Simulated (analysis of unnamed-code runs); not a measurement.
# Levels of Hf_S in a monolayer of HfS₂

Hf on an S site (Hf_S) in a single layer of HfS₂, cut from the P3̄m1 crystal, in a cell of 27 atoms before the defect (PBEsol). Dots mark filled levels, two electrons each.

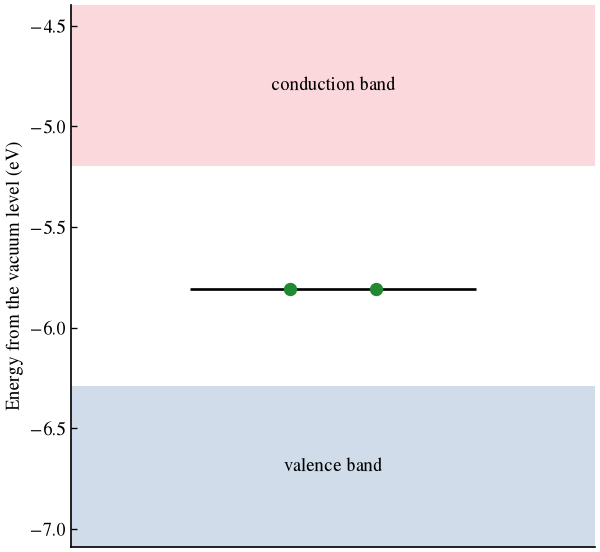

The host's gap runs from 6.29 to 5.20 eV below the vacuum, so it is 1.09 eV wide. Gaps by PBEsol fall short of measured ones as a rule, and spin–orbit coupling, left out here, shifts the band edges too. More than 0.15 eV from its edges the defect has one filled level, 0.48 eV above the valence edge, and no empty one. The neutral defect costs 2.48 eV under Hf-rich and 9.59 eV under S-rich conditions. One more level (one filled) lies closer to the band edges and is left out, since in such a cell it can't be told from the host's. The layer was cut from the bulk crystal; whether it can stand alone isn't tested. These are one-particle levels of the neutral defect at the zone centre; they show where charge could go, not at which Fermi level the charge changes.

Unless a measurement is named, the values are calculated.

Wall times in the study that this comes from, which may hold more runs than are used here (cutoff 420 eV), all on 4 threads of Arm Neoverse V1, shared host:

| run | level | formula | atoms | charge | k-mesh | wall time |
| --- | --- | --- | --- | --- | --- | --- |
| cell relaxation | PBEsol | HfS2 | 3 | 0 | 10×10×1 | 9.6 s |
| SCF | PBEsol | HfS2 | 27 | 0 | 1×1×1 | 5.3 s |
| SCF | PBEsol | HfS2 | 27 | 0 | 2×2×1 | 8.8 s |
| relaxation of atoms | PBEsol | HfS2 | 27 | 0 | 2×2×1 | 91 s |
| SCF and bands | PBEsol | HfS2 | 3 | 0 | 6×6×1 | 3.6 s |
| relaxation of atoms | PBEsol | Hf10S17 | 27 | 0 | 2×2×1 | 8.1 min |
| relaxation of atoms | PBEsol, spin-polarised | Hf10S17 | 27 | +1 | 2×2×1 | 22 min |
| SCF and DOS | PBEsol | Hf10S17 | 27 | 0 | 2×2×1 | 2.5 min |
| SCF | PBEsol, spin-polarised | Hf10S17 | 27 | +1 | 2×2×1 | 5.8 min |
